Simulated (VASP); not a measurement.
# The crystal structure of NiSe

Sederholmite (NiSe) in the hexagonal space group P6₃/mmc, with a = 3.640 Å and c = 5.542 Å. Cell and atoms were relaxed with PBEsol+U in VASP.

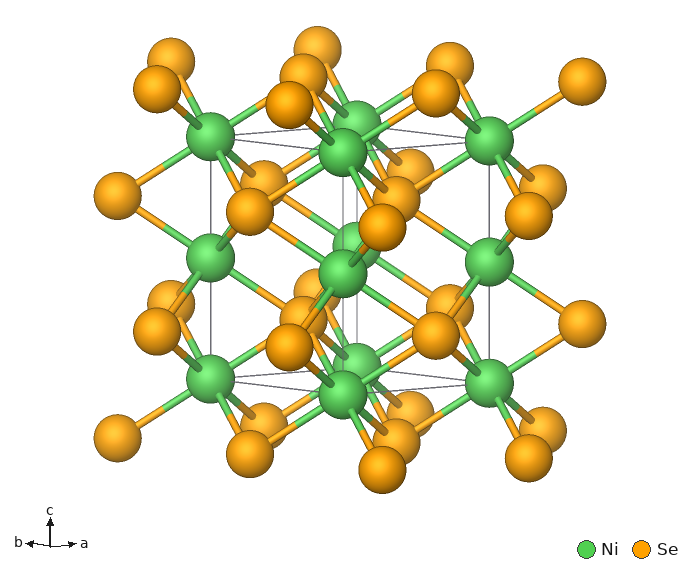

The frame is the conventional cell. Atoms beyond the cell are drawn where they complete the neighbours of those inside.

Around each Ni lie six Se, at the corners of an octahedron, 2.52 Å away. The NiSe₆ octahedra share faces, edges and corners with one another. Each Se is bound to six Ni. The bonds link all atoms into one three-dimensional net.

The conventional cell holds 2 formula units in 63.6 Å³, which makes a density of 7.19 g/cm³.

Run time: 1.7 min on 8 MPI ranks of AMD EPYC 9R14 (Zen 4), shared host (VASP, cell relaxation, PBEsol+U, spin-polarised, NiSe, 4 atoms, k-mesh 12×12×6, cutoff 450 eV).
